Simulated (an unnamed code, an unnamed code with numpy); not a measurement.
# Band extrema and thermoelectric coefficients of ZrO2, part 3 of 3

Wanted: the gap, valleys, effective masses and constant-relaxation-time transport of ZrO2.

unnamed code; DFT PBEsol, scalar-relativistic, plane waves, PAW; PAW set soft_1.

So far, gap on the ground-state mesh (eV): step 2 (a first look on a coarse mesh) 3.87; step 3 (relaxation) 3.90; step 4 (tight relaxation) 3.90; step 7 (curvature at the band edges) 3.90.

## Step 8: Transport from the interpolated bands

The bands are interpolated by star functions and summed on a fine mesh. With rigid bands and one relaxation time τ, the Seebeck coefficient is free of τ and the conductivities scale with it.

This step: DFT PBEsol, scalar-relativistic, plane waves, PAW; PAW set soft_1 (unnamed code with numpy post-processing).

This step gave:

| Item | Value |
| --- | --- |
| hole density-of-states mass at 300 K | 4.86 m_e, all valleys |
| electron density-of-states mass at 300 K | 0.775 m_e, all valleys; rough where light |
| gap used | 3.905 eV |

Rigid bands, constant relaxation time; rows that the mesh does not resolve are left out; y agrees with x. Transport, by row, the first 40 of 48 rows:

| T (K) | doping (cm^-3, + holes) | mu - E_VBM (eV) | S x (uV/K) | S z (uV/K) | sigma/tau x (1/(Ω m s)) | sigma/tau z (1/(Ω m s)) | kappa_e/tau x (W/(m K s)) | kappa_e/tau z (W/(m K s)) | S² sigma/tau x (W/(m K² s)) | S² sigma/tau z (W/(m K² s)) | R_H, B along z (cm³/C) | Lorenz number (1e-8 V²/K²) | conductivity mass (m_e) | minority/majority carriers | mean S with tau ~ 1/DOS (uV/K) |
| --- | --- | --- | --- | --- | --- | --- | --- | --- | --- | --- | --- | --- | --- | --- | --- |
| 300 | -1.00e21 | 4.32 | -24.6 | -20.8 | 4.79e19 | 9.60e18 | 3.46e14 | 6.40e13 | 2.91e10 | 4.17e9 | -0.00624 | 2.39 | 0.802 | 7.30e-74 | -7.9 |
| 300 | -3.00e20 | 4.103 | -52.6 | -52 | 1.67e19 | 3.28e18 | 1.16e14 | 2.27e13 | 4.60e10 | 8.85e9 | -0.0208 | 2.32 | 0.693 | 1.10e-69 | -29.7 |
| 300 | -1.00e20 | 3.998 | -100.6 | -101.3 | 5.90e18 | 1.15e18 | 3.78e13 | 7.41e12 | 5.98e10 | 1.18e10 | -0.0625 | 2.14 | 0.653 | 1.80e-67 | -68.7 |
| 300 | -3.00e19 | 3.935 | -179.3 | -179.7 | 1.82e18 | 3.54e17 | 1.07e13 | 2.10e12 | 5.84e10 | 1.14e10 | -0.208 | 1.97 | 0.636 | 7.10e-66 | -138.4 |
| 300 | -1.00e19 | 3.896 | -265.3 | -265.7 | 6.11e17 | 1.19e17 | 3.47e12 | 6.77e11 | 4.30e10 | 8.40e9 | -0.625 | 1.89 | 0.63 | 9.50e-65 | -220 |
| 300 | -3.00e18 | 3.861 | -365.8 | -366.2 | 1.84e17 | 3.58e16 | 1.03e12 | 2.00e11 | 2.46e10 | 4.80e9 | -2.08 | 1.86 | 0.628 | 1.20e-63 | -318.5 |
| 300 | -1.00e18 | 3.832 | -459.5 | -460 | 6.14e16 | 1.19e16 | 3.41e11 | 6.65e10 | 1.30e10 | 2.53e9 | -6.25 | 1.85 | 0.628 | 1.10e-62 | -411.7 |
| 300 | -1.00e17 | 3.772 | -657.5 | -657.9 | 6.14e15 | 1.20e15 | 3.40e10 | 6.64e9 | 2.65e9 | 5.17e8 | -62.5 | 1.85 | 0.628 | 1.20e-60 | -609.4 |
| 300 | 1.00e17 | 0.2042 | 929.7 | 938.8 | 1.59e15 | 1.37e15 | 1.05e10 | 6.52e9 | 1.37e9 | 1.21e9 | 72.2 | 2.02 | 1.86 | 1.20e-60 | 823.2 |
| 300 | 1.00e18 | 0.1446 | 731.3 | 740.4 | 1.59e16 | 1.37e16 | 1.05e11 | 6.52e10 | 8.50e9 | 7.50e9 | 7.22 | 2.02 | 1.86 | 1.20e-62 | 624.9 |
| 300 | 3.00e18 | 0.1162 | 636.8 | 645.8 | 4.77e16 | 4.10e16 | 3.16e11 | 1.95e11 | 1.93e10 | 1.71e10 | 2.41 | 2.02 | 1.86 | 1.30e-63 | 530.4 |
| 300 | 1.00e19 | 0.0849 | 533.5 | 542.1 | 1.59e17 | 1.37e17 | 1.05e12 | 6.51e11 | 4.51e10 | 4.02e10 | 0.721 | 2.02 | 1.86 | 1.10e-64 | 427.4 |
| 300 | 3.00e19 | 0.0561 | 440.1 | 447.8 | 4.73e17 | 4.10e17 | 3.14e12 | 1.95e12 | 9.17e10 | 8.23e10 | 0.24 | 2.02 | 1.87 | 1.30e-65 | 334.6 |
| 300 | 1.00e20 | 0.0237 | 340.4 | 345.3 | 1.55e18 | 1.36e18 | 1.03e13 | 6.47e12 | 1.80e11 | 1.63e11 | 0.0716 | 2.02 | 1.89 | 1.10e-66 | 237 |
| 300 | 3.00e20 | -0.0081 | 255.9 | 254.1 | 4.47e18 | 4.04e18 | 2.99e13 | 1.91e13 | 2.93e11 | 2.61e11 | 0.0235 | 2.02 | 1.95 | 1.00e-67 | 156.4 |
| 300 | 1.00e21 | -0.0492 | 177.7 | 161.5 | 1.35e19 | 1.25e19 | 9.10e13 | 5.91e13 | 4.27e11 | 3.27e11 | 0.00679 | 2.03 | 2.14 | 6.40e-69 | 84.4 |
| 600 | -1.00e21 | 4.312 | -49.7 | -35.8 | 4.72e19 | 8.91e18 | 6.55e14 | 1.06e14 | 1.16e11 | 1.14e10 | -0.00624 | 2.29 | 0.819 | 7.80e-37 | -17 |
| 600 | -3.00e20 | 4.091 | -99.7 | -98.7 | 1.63e19 | 3.19e18 | 2.07e14 | 3.95e13 | 1.62e11 | 3.11e10 | -0.0209 | 2.12 | 0.71 | 1.90e-34 | -62.1 |
| 600 | -1.00e20 | 3.974 | -169.6 | -169.5 | 5.71e18 | 1.12e18 | 6.71e13 | 1.30e13 | 1.64e11 | 3.21e10 | -0.0626 | 1.96 | 0.675 | 5.30e-33 | -125.7 |
| 600 | -3.00e19 | 3.889 | -262.7 | -262.9 | 1.75e18 | 3.41e17 | 1.96e13 | 3.80e12 | 1.20e11 | 2.36e10 | -0.209 | 1.87 | 0.662 | 9.30e-32 | -214.8 |
| 600 | -1.00e19 | 3.825 | -354 | -354.3 | 5.86e17 | 1.14e17 | 6.47e12 | 1.25e12 | 7.34e10 | 1.44e10 | -0.626 | 1.84 | 0.658 | 9.50e-31 | -304.6 |
| 600 | -3.00e18 | 3.76 | -456.6 | -456.9 | 1.76e17 | 3.44e16 | 1.93e12 | 3.75e11 | 3.67e10 | 7.18e9 | -2.09 | 1.83 | 0.656 | 1.10e-29 | -406.6 |
| 600 | -1.00e18 | 3.703 | -550.9 | -551.2 | 5.87e16 | 1.15e16 | 6.43e11 | 1.25e11 | 1.78e10 | 3.49e9 | -6.26 | 1.83 | 0.656 | 1.00e-28 | -500.7 |
| 600 | -1.00e17 | 3.584 | -749.2 | -749.5 | 5.87e15 | 1.15e15 | 6.43e10 | 1.25e10 | 3.30e9 | 6.45e8 | -62.6 | 1.82 | 0.656 | 1.00e-26 | -698.9 |
| 600 | 1.00e17 | 0.4893 | 1052 | 1020 | 1.20e15 | 9.19e14 | 1.14e10 | 6.20e9 | 1.33e9 | 9.56e8 | 61.6 | 1.45 | 2.54 | 1.00e-26 | 957.5 |
| 600 | 1.00e18 | 0.3702 | 853.2 | 821.6 | 1.20e16 | 9.19e15 | 1.14e11 | 6.20e10 | 8.77e9 | 6.20e9 | 6.16 | 1.45 | 2.54 | 1.00e-28 | 759.1 |
| 600 | 3.00e18 | 0.3134 | 758.5 | 727 | 3.61e16 | 2.76e16 | 3.42e11 | 1.86e11 | 2.08e10 | 1.46e10 | 2.05 | 1.45 | 2.54 | 1.10e-29 | 664.5 |
| 600 | 1.00e19 | 0.2511 | 654.9 | 623.3 | 1.20e17 | 9.18e16 | 1.14e12 | 6.19e11 | 5.16e10 | 3.57e10 | 0.616 | 1.45 | 2.54 | 1.00e-30 | 560.9 |
| 600 | 3.00e19 | 0.1941 | 560.4 | 528.7 | 3.61e17 | 2.75e17 | 3.41e12 | 1.86e12 | 1.13e11 | 7.69e10 | 0.205 | 1.45 | 2.54 | 1.10e-31 | 466.7 |
| 600 | 1.00e20 | 0.1313 | 457.3 | 425.2 | 1.20e18 | 9.12e17 | 1.13e13 | 6.17e12 | 2.51e11 | 1.65e11 | 0.0613 | 1.45 | 2.56 | 1.00e-32 | 364.3 |
| 600 | 3.00e20 | 0.0729 | 364.5 | 331.4 | 3.56e18 | 2.69e18 | 3.34e13 | 1.83e13 | 4.73e11 | 2.96e11 | 0.0202 | 1.45 | 2.58 | 1.10e-33 | 273.6 |
| 600 | 1.00e21 | 0.0051 | 266.1 | 230.3 | 1.15e19 | 8.50e18 | 1.06e14 | 5.94e13 | 8.16e11 | 4.51e11 | 0.0058 | 1.44 | 2.68 | 8.80e-35 | 182.3 |
| 900 | -1.00e21 | 4.298 | -73.7 | -52.8 | 4.59e19 | 8.22e18 | 9.03e14 | 1.35e14 | 2.49e11 | 2.29e10 | -0.00627 | 2.16 | 0.845 | 2.50e-24 | -28.8 |
| 900 | -3.00e20 | 4.069 | -138.2 | -132.4 | 1.57e19 | 3.04e18 | 2.82e14 | 4.84e13 | 3.00e11 | 5.33e10 | -0.021 | 1.98 | 0.736 | 1.60e-22 | -91.1 |
| 900 | -1.00e20 | 3.935 | -217.3 | -214 | 5.48e18 | 1.07e18 | 9.28e13 | 1.65e13 | 2.59e11 | 4.88e10 | -0.0629 | 1.87 | 0.703 | 2.70e-21 | -166.8 |
| 900 | -3.00e19 | 3.824 | -314.9 | -312.3 | 1.67e18 | 3.25e17 | 2.75e13 | 4.94e12 | 1.66e11 | 3.17e10 | -0.209 | 1.82 | 0.692 | 3.80e-20 | -262.5 |
| 900 | -1.00e19 | 3.733 | -407.7 | -405.3 | 5.60e17 | 1.09e17 | 9.13e12 | 1.65e12 | 9.30e10 | 1.79e10 | -0.628 | 1.8 | 0.688 | 3.60e-19 | -354.6 |
| 900 | -3.00e18 | 3.638 | -510.8 | -508.5 | 1.68e17 | 3.28e16 | 2.73e12 | 4.93e11 | 4.39e10 | 8.47e9 | -2.09 | 1.79 | 0.687 | 4.20e-18 | -457.5 |
| 900 | -1.00e18 | 3.552 | -605.3 | -603 | 5.61e16 | 1.09e16 | 9.11e11 | 1.64e11 | 2.05e10 | 3.97e9 | -6.28 | 1.79 | 0.687 | 3.80e-17 | -551.9 |
| 900 | -1.00e17 | 3.373 | -803.6 | -801.3 | 5.61e15 | 1.09e15 | 9.11e10 | 1.64e10 | 3.62e9 | 7.02e8 | -62.8 | 1.79 | 0.687 | 3.80e-15 | -750.2 |

Mean of the diagonal. Seebeck coefficient against p-type doping:

| p-type doping (cm^-3) | 300 K (μV/K) | 600 K (μV/K) | 900 K (μV/K) |
| --- | --- | --- | --- |
| 1.0e17 | 933 | 1041 | 1084 |
| 1.0e18 | 734 | 843 | 886 |
| 3.0e18 | 640 | 748 | 791 |
| 1.0e19 | 536 | 644 | 688 |
| 3.0e19 | 443 | 550 | 593 |
| 1.0e20 | 342 | 447 | 489 |
| 3.0e20 | 255 | 353 | 395 |
| 1.0e21 | 172 | 254 | 292 |

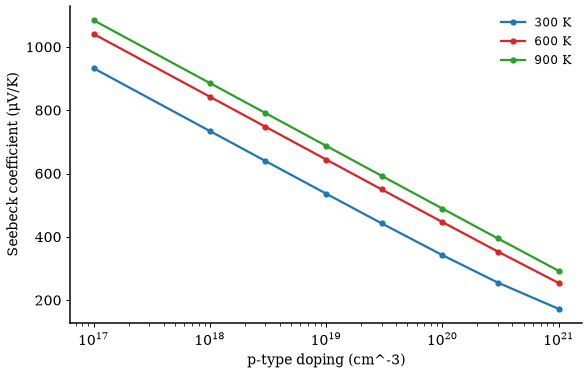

Seebeck coefficient against p-type doping.

The density of states has structure finer than the step of the table below, so its rows give means over 0.5 eV, whole bins alone (the curve runs from -1.5 to 5.38 eV). Peaks (eV: height): -0.58: 11.0, -0.38: 15.6, -0.26: 10.2, 5.34: 10.9.

Density of states against energy, zero at the valence-band maximum; means over each step:

| energy (eV) | density of states (states/eV/cell) |
| --- | --- |
| -1.0 | 5.62 |
| -0.5 | 9.29 |
| 0.0 | 2.77 |
| 0.5 | 0 |
| 1.0 | 0 |
| 1.5 | 0 |
| 2.0 | 0 |
| 2.5 | 0 |
| 3.0 | 0 |
| 3.5 | 0 |
| 4.0 | 0.124 |
| 4.5 | 0.550 |
| 5.0 | 4.02 |

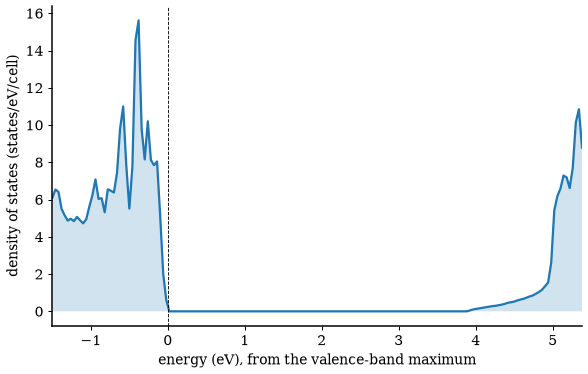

Density of states against energy.

Settings: bands on 12×12×12 points, 1025 star functions (5 a point), sums on 77×77×105; no shift of the gap.

The thermal density-of-states mass of electrons, 0.78 mₑ, agrees with 0.76 mₑ from the curvature and the valley count.

## Step 9: Outcome

```json
{
 "gap": "3.905 eV, indirect",
 "valence-band maximum": "M",
 "conduction-band minimum": "Γ",
 "electron masses (mₑ)": "0.443, 0.443, 2.27",
 "hole masses along [100], from the top branch down (mₑ)": "1.37, 0.655",
 "hole masses along [001], from the top branch down (mₑ)": "3.47, 3.47",
 "Seebeck coefficient at 300 K, n-type 1e19 cm⁻³ (x, y, z)": "-265, -265, -266 µV/K",
 "Seebeck coefficient at 300 K, p-type 1e19 cm⁻³ (x, y, z)": "534, 534, 542 µV/K"
}
```

In words: ZrO2 has an indirect gap of 3.90 eV at this level, from M to Γ, with conductivity masses of 0.60 mₑ (from the curvature) for electrons and 1.9 mₑ (thermal average) for holes. The conduction valley is strongly anisotropic: its heaviest mass is 5.1 times its lightest. The valence top is 2-fold degenerate, so holes have several branches whose masses depend on direction. At 1e20 cm⁻³ and 300 K the power factor over τ is larger for holes, by a factor of 4.0; equal relaxation times are assumed, which favours heavy bands. Between 1e17 and 1e18 cm⁻³ the Seebeck coefficient of holes falls by 198 µV/K, the (k/e) ln 10 = 198 µV/K a decade of a non-degenerate gas. Semilocal functionals usually give gaps that are too small, and light masses that are too light along with them. Spin–orbit coupling is left out, which can shift and split bands of the heavier elements. The PAW files were made for PBE, whichever functional acts on the valence electrons.

Measured cost of this study's runs, whether or not they are used above (unnamed code, PBEsol, ZrO2, 6 atoms, cutoff 600 eV), all on 4 threads of Intel Xeon Platinum 8259CL at 2.50GHz (Skylake/Cascade Lake), shared host:

| run | k-mesh | dense mesh | runs | wall time |
| --- | --- | --- | --- | --- |
| SCF | 6×6×6 | – | 1 | 7.8 s |
| cell relaxation | 8×8×8 | – | 2 | 21 to 23 s each |
| SCF, dense-mesh levels and bands, from a saved state | 8×8×8 | 12×12×12 | 1 | 14 s |
| SCF and states at listed k-points, from a saved state | 8×8×8 | – | 2 | 4.3 to 13 s each |

Each time is that of one step. Some steps read the files of earlier runs, which need not all be listed here.

[Launcher and loader lines and one remark on files are left out of these logs.]

[Logs are printed without paths, hosts, clocks, repeated set-up lines and the standing remarks that a program may print on its own settings, such as how far it seeks lower states.]

[Hosts, paths, dates, database ids (printed as entryN), source tags and the programs' standing remarks are cut or masked in the printed files.]
